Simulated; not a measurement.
# Magnetic state of Eu2BBrN2 from several starts, part 2 of 2

Wanted: the moments of Eu2BBrN2 and the energy of each order that was tried.

Plane-wave spin-polarised DFT; first run at PBEsol with U = 6 eV on Eu f; each input names its own settings.

So far. Step 2 (Order 1, typed as ferro ++): The run ends ferromagnetic, with moments up to 6.73 μB.

## 4. Start 3: antiferro q=(1/2,1/2,1/2) +−−+

Level of this step: PBEsol with U = 6 eV on Eu f; plane-wave spin-polarised DFT, collinear, default PAW files, self-consistent single point.

A self-consistent run from these starting moments shows which magnetic state they lead to.

The cell is doubled to 12 atoms to hold this order.

The input, input.yaml:

```yaml
crystal:
  lattice:
    - [4.0595442392, 2.3437789592, 17.8307641674]
    - [0.0, 2.3437789592, 17.8307641674]
    - [2.0297721196, -1.1718894796, 17.8307641674]
  atoms:
    - { symbol: Eu, position: [0.8759155, 0.248169, 0.248169], spin: 7.0 }
    - { symbol: Eu, position: [0.3759155, 0.248169, 0.248169], spin: -7.0 }
    - { symbol: Eu, position: [0.6240845, 0.751831, 0.751831], spin: -7.0 }
    - { symbol: Eu, position: [0.1240845, 0.751831, 0.751831], spin: 7.0 }
    - { symbol: B, position: [0.75, 0.5, 0.5] }
    - { symbol: B, position: [0.25, 0.5, 0.5] }
    - { symbol: Br, position: [0.0, 0.0, 0.0] }
    - { symbol: Br, position: [0.5, 0.0, 0.0] }
    - { symbol: "N", position: [0.77532, 0.44936, 0.44936] }
    - { symbol: "N", position: [0.27532, 0.44936, 0.44936] }
    - { symbol: "N", position: [0.72468, 0.55064, 0.55064] }
    - { symbol: "N", position: [0.22468, 0.55064, 0.55064] }
magnetization:
  spin_polarized: true
kpoints:
  mp_grid: { grid: [5, 10, 10] }
hamiltonian:
  xc: pbesol
  hubbard:
    sites: [{ species: Eu, l: f, u_eff: 6.0 }]
    projectors: ortho-atomic
scf:
  occupations: { method: fermi_dirac, width: 0.05 }
checkpoint:
  write: ground.run
  compress: false
  write_wavefunctions: false
  write_every: 100000
```

Command:

```bash
$ dft run input.yaml --threads 4 --pin off --max-ram 8192MiB --backend cpu --events-out ev --progress --plain --runs-dir out
```

Numbers of over 12 decimals in the logs are rounded to 6 here.

Output:

```text
[...]
Crystal: 12 atoms, lattice volume = 254.481 Å³
Basis set: ecut = 420 eV, 4967 PW (Γ), FFT grids on a1−a3, a2−a3, a3
Bands: 86, of which v1, the nominal top of the filled ones, is band 54 counted from 1 (53 counted from 0)
Symmetry: 12 space group operations
[...]
k-points: 58 of 500
[...]
k-point 1 ↑: bands = [... 50 lower, 7.2227, 7.2938, 7.3446, 7.3502, 9.4134, 9.9062, 10.6381, 11.1411, ... 28 higher]
  k-point 2 ↑: bands = [... 50 lower, 7.2074, 7.2804, 7.3498, 7.3898, 10.0564, 10.1727, 10.7896, 10.8927, ... 28 higher]
  k-point 57 ↓: bands = [... 50 lower, 7.2176, 7.2958, 7.3155, 7.3761, 10.3748, 10.7154, 10.9230, 10.9643, ... 28 higher]
Occupation matrices written to <dir>
[key lines of the parts left out:]
SCF converged after 16 iterations (10 of them in the search for the orbital order of the open f shells)
Magnetization: -0.0000 μB (54.0000 up, 54.0000 down)
Free energy (F): -41965.599432 eV
Fermi energy:    8.419663 eV
```

Elapsed: 1.7 min, on 4 threads of AMD EPYC 7R13 (Zen 3), shared host; peak memory 2.5 GiB; 6.5 min of CPU time.

Site moment by atom:

```csv
atom,site moment (μB)
Eu1,6.73
Eu2,-6.73
Eu3,-6.73
Eu4,6.73
B5,0.00
B6,0.00
Br7,0.01
Br8,-0.01
N9,-0.03
N10,0.03
N11,0.03
N12,-0.03
```

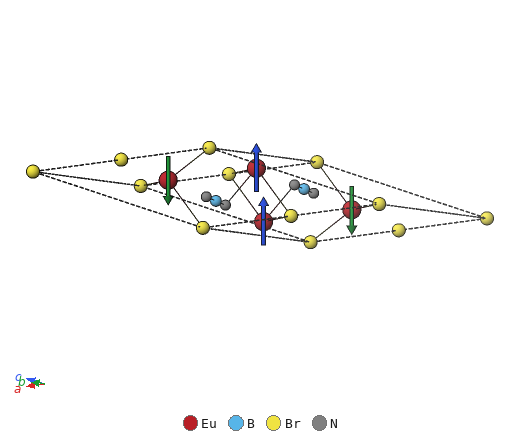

Site moment as arrows, the longest 6.73 μB. Up and down stand for the sign. Arrows give size and sign along the axis of quantisation, drawn up and down the page. The two directions have two colours. Bonds to atoms that aren't drawn are left out. Some periodic images of atoms are drawn too.

The run ends antiferromagnetic, with moments up to 6.73 μB.

## 5. Run 4 (antiferro q=(1/2,1/2,1/2) +−+−)

A self-consistent run from these starting moments shows which magnetic state they lead to.

This order needs a doubled cell of 12 atoms.

Changes to input.yaml since step 4:

```diff
@@ -8,4 +8,4 @@
     - { symbol: Eu, position: [0.3759155, 0.248169, 0.248169], spin: -7.0 }
-    - { symbol: Eu, position: [0.6240845, 0.751831, 0.751831], spin: -7.0 }
-    - { symbol: Eu, position: [0.1240845, 0.751831, 0.751831], spin: 7.0 }
+    - { symbol: Eu, position: [0.6240845, 0.751831, 0.751831], spin: 7.0 }
+    - { symbol: Eu, position: [0.1240845, 0.751831, 0.751831], spin: -7.0 }
     - { symbol: B, position: [0.75, 0.5, 0.5] }
```

Output:

```text
[...]
Crystal: 12 atoms, lattice volume = 254.481 Å³
Basis set: ecut = 420 eV, 4967 PW (Γ), FFT grids on a1−a3, a2−a3, a3
Bands: 86, of which v1, the nominal top of the filled ones, is band 54 counted from 1 (53 counted from 0)
Symmetry: 12 space group operations
[...]
k-points: 58 of 500
[...]
k-point 0 ↑: bands = [... 50 lower, 7.1915, 7.1915, 7.3158, 7.3158, 9.0809, 9.8463, 10.3831, 10.9982, ... 28 higher]
  k-point 1 ↑: bands = [... 50 lower, 7.2008, 7.2024, 7.3110, 7.3427, 9.3967, 9.9394, 10.6411, 11.0712, ... 28 higher]
  k-point 2 ↑: bands = [... 50 lower, 7.2046, 7.2338, 7.3385, 7.3940, 9.9914, 10.2512, 10.7251, 11.0312, ... 28 higher]
  k-point 57 ↓: bands = [... 50 lower, 7.1726, 7.1821, 7.3476, 7.4626, 10.4598, 10.5381, 11.0387, 11.0745, ... 28 higher]
Occupation matrices written to <dir>
[key lines of the parts left out:]
SCF converged after 15 iterations (9 of them in the search for the orbital order of the open f shells)
Magnetization: -0.0000 μB (54.0000 up, 54.0000 down)
Free energy (F): -41965.599121 eV
Fermi energy:    8.422424 eV
```

It took 93 s on 4 threads; peak memory 2.5 GiB.

The run ends antiferromagnetic, with moments up to 6.73 μB.

## 6. Start 5: antiferro +−

input.yaml, the sections that differ from step 5:

```yaml
crystal:
  lattice:
    - [2.0297721196, 1.1718894796, 8.9153820837]
    - [-2.0297721196, 1.1718894796, 8.9153820837]
    - [0.0, -2.3437789592, 8.9153820837]
  atoms:
    - { symbol: Eu, position: [0.248169, 0.248169, 0.248169], spin: 7.0 }
    - { symbol: Eu, position: [0.751831, 0.751831, 0.751831], spin: -7.0 }
    - { symbol: B, position: [0.5, 0.5, 0.5] }
    - { symbol: Br, position: [0.0, 0.0, 0.0] }
    - { symbol: "N", position: [0.44936, 0.44936, 0.44936] }
    - { symbol: "N", position: [0.55064, 0.55064, 0.55064] }
kpoints:
  mp_grid: { grid: [10, 10, 10] }
# magnetization, hamiltonian, scf, checkpoint: as in step 5
```

Output:

```text
[...]
Crystal: 6 atoms, lattice volume = 127.240 Å³
Basis set: ecut = 420 eV, 2501 PW (Γ), FFT grids on a1−a3, a2−a3, a3
Bands: 45, of which v1, the nominal top of the filled ones, is band 27 counted from 1 (26 counted from 0)
Symmetry: 6 space group operations
[...]
k-points: 116 of 1000 (time reversal used)
[...]
k-point 1 ↑: bands = [... 23 lower, 7.1191, 7.1654, 7.2539, 7.2601, 9.4197, 11.0861, 11.6386, 11.9344, ... 14 higher]
  k-point 2 ↑: bands = [... 23 lower, 7.0884, 7.1430, 7.2982, 7.3010, 10.0656, 10.8595, 11.3244, 12.0627, ... 14 higher]
  k-point 115 ↓: bands = [... 23 lower, 7.1411, 7.1777, 7.2834, 7.2834, 9.8147, 10.3979, 11.5971, 11.7491, ... 14 higher]
Occupation matrices written to <dir>
[key lines of the parts left out:]
SCF converged after 17 iterations (11 of them in the search for the orbital order of the open f shells)
Magnetization: 0.0000 μB (27.0000 up, 27.0000 down)
Free energy (F): -20982.799910 eV
Fermi energy:    8.418122 eV
```

The job ended after 62 s (4 threads; peak memory 1.5 GiB).

The run ends antiferromagnetic, with moments up to 6.73 μB, 0.0809 meV an atom below the first run in free energy.

## 7. Start 6: antiferro q=(0,1/2,1/2) +−+−

This order needs a doubled cell of 12 atoms.

input.yaml, the sections that differ from step 6:

```yaml
crystal:
  lattice:
    - [2.0297721196, 1.1718894796, 8.9153820837]
    - [-4.0595442392, 2.3437789592, 17.8307641674]
    - [-2.0297721196, -1.1718894796, 17.8307641674]
  atoms:
    - { symbol: Eu, position: [0.248169, 0.0, 0.248169], spin: 7.0 }
    - { symbol: Eu, position: [0.248169, 0.5, 0.248169], spin: -7.0 }
    - { symbol: Eu, position: [0.751831, 0.0, 0.751831], spin: 7.0 }
    - { symbol: Eu, position: [0.751831, 0.5, 0.751831], spin: -7.0 }
    - { symbol: B, position: [0.5, 0.0, 0.5] }
    - { symbol: B, position: [0.5, 0.5, 0.5] }
    - { symbol: Br, position: [0.0, 0.0, 0.0] }
    - { symbol: Br, position: [0.0, 0.5, 0.0] }
    - { symbol: "N", position: [0.44936, 0.0, 0.44936] }
    - { symbol: "N", position: [0.44936, 0.5, 0.44936] }
    - { symbol: "N", position: [0.55064, 0.0, 0.55064] }
    - { symbol: "N", position: [0.55064, 0.5, 0.55064] }
kpoints:
  mp_grid: { grid: [10, 5, 10] }
# magnetization, hamiltonian, scf, checkpoint: as in step 6
```

Output:

```text
basis.fft_grid_basis auto: the FFT boxes are laid along the combinations [[1, 0, 0], [0, 1, -1], [-2, 0, 1]] of the cell's own vectors, 9.218, 4.060 and 7.031 Å long. The dense box has 64×30×48 points. Along the cell's own vectors, as sized, it would have 64×125×125, 10.85 times as many. basis.fft_grid_basis: typed keeps the cell's own vectors: state it where this run's energies or levels are differenced outside the engine with another run's, or held beside a run that keeps those vectors.
Engine: dft, x86_64-unknown-linux-gnu
Pseudopotentials: kind: paw
[...]
SCF iter   4: F=—  HF=-41965.587203 eV  |F-HF|=—  |Δ(HF+E_count)|=   5.16e-5  Δρ=2.34e-5 (↑2.34e-5 ↓1.85e-5)  dr2=1.02e-5  dr2_m=1.21e-7  M=-0.000 μB ∫|m|=28.288 μB  β_m=0.60  ethr=1.28e-7  ⟨swp⟩=2.3  Hψ=43832  notcnv=0  defer=68
SCF iter   5: F=—  HF=-41965.587198 eV  |F-HF|=—  |Δ(HF+E_count)|=   4.58e-6  Δρ=8.52e-6 (↑7.02e-6 ↓8.52e-6)  dr2=3.73e-7  dr2_m=5.45e-8  M=-0.000 μB ∫|m|=28.288 μB  β_m=0.80  ethr=9.45e-9  ⟨swp⟩=2.0  Hψ=43286  notcnv=0  defer=75
SCF iter   6: F=—  HF=-41965.587198 eV  |F-HF|=—  |Δ(HF+E_count)|=   2.24e-7  Δρ=6.28e-6 (↑5.02e-6 ↓6.28e-6)  dr2=2.94e-7  dr2_m=6.04e-9  M=-0.000 μB ∫|m|=28.288 μB  β_m=0.72  ethr=3.46e-10  ⟨swp⟩=2.0  Hψ=44263  notcnv=0  defer=75
```

Elapsed: 5 min, on 4 threads; peak memory 5.1 GiB.

The run was cut off at its time limit.

## 8. Ranking

Lowest of the starts tried; no proof of the ground state. Ranking, by row:

```csv
typed order,final state,order kept,energy over the lowest (meV an atom),energy (meV a magnetic atom),largest moment (μB),net moment (μB a cell),atoms
antiferro +-,antiferromagnetic,yes,0,0,6.731,0,6
"antiferro q=(1/2,1/2,1/2) +--+",antiferromagnetic,yes,0.032,0.097,6.731,0,12
"antiferro q=(1/2,1/2,1/2) +-+-",antiferromagnetic,yes,0.058,0.175,6.731,0,12
ferro ++,ferromagnetic,yes,0.081,0.243,6.73,14,6
```

## 9. Results

| Item | Value |
| --- | --- |
| lowest state found | antiferromagnetic (typed antiferro +−) |
| largest site moment in that state | 6.73 μB |
| net moment a cell in that state | 0 μB |
| next state | antiferromagnetic, 0.0972 meV a magnetic atom higher |

Of the runs that finished, the antiferromagnetic state from the start «antiferro +−» lies lowest, with moments up to 6.73 μB, 0.097 meV a magnetic atom below the next, another antiferromagnetic state. The two lowest states lie so close that the mesh, the functional or spin–orbit coupling could swap them. The moments on Eu change by no more than 1 % between the orders, so they keep their size. Not in the ranking, since the run did not finish: «antiferro q=(0,0,1/2) +−+−» and «antiferro q=(0,1/2,1/2) +−+−».

To bear in mind: Only 4 distinct collinear end states were compared; further patterns, canted and longer-period orders are not in the ranking. The cell is a computed entry of a database, at its computed volume; whether it is the phase that this substance takes at low temperature was not checked, so the results belong to this structure alone. The 4f shell is half filled, so it carries no orbital moment to first order.

[Logs and program files are shortened in this print: banners, set-up blocks, solver, clock and traceback lines can be left out without a mark of their own.]

[Logs are printed without paths, hosts, clocks, repeated set-up lines and the standing remarks that a program may print on its own settings, such as how far it seeks lower states.]

[Hosts, paths, dates, database ids (printed as entryN), source tags and the programs' standing remarks are cut or masked in the printed files.]

[Where a cell is said to come from a database of computed structures, the database is the Materials Project.]
